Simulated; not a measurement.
# Al₂O₃: band edges and thermopower

Al₂O₃, orthorhombic, space group Cmc2₁ (No. 36), with a = 9.708 Å, b = 5.530 Å and c = 4.941 Å. The bands were computed in the unnamed code with r²SCAN on 8 × 8 × 8 k-points. Transport follows from them with one relaxation time τ for all states and with bands that stay as they are when carriers are added. The cell was relaxed with PBEsol.

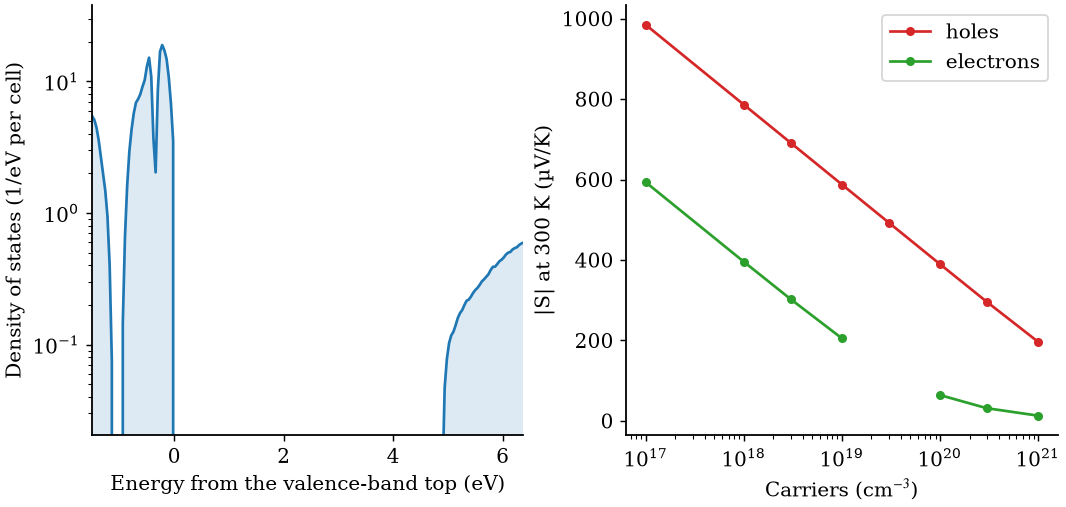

The computed gap is 4.91 eV; gaps from r²SCAN are as a rule too small. Within 0.3 eV of the edges of the gap the cell has 3.9 states below and 0.032 above, both spins counted. Where an edge holds more states, the same number of carriers leaves the Fermi level further out of the band, so |S| is larger for holes: 390 against 64 µV/K for electrons at 10²⁰ cm⁻³. A crystal with so wide a gap can hardly be doped like this; the curves show what its bands alone would give. Points that the mesh of k-points doesn't resolve are missing. This is not the usual form of Al₂O₃, which has the space group R3̄c.

Measured cost of this study's runs, whether or not they are used above (unnamed code, r2SCAN, Al2O3, 10 atoms, k-mesh 4×4×4, cutoff 600 eV), all on 8 threads of Arm Neoverse V2, shared host:

| run | dense mesh | runs | wall time |
| --- | --- | --- | --- |
| SCF | – | 1 | 3.7 s |
| SCF, dense-mesh levels and bands, from a saved state | 8×8×8 | 1 | 17 s |
| SCF and states at listed k-points, from a saved state | – | 3 | 4.2 to 20 s each |

Each time is that of one step. Some steps read the files of earlier runs, which need not all be listed here.
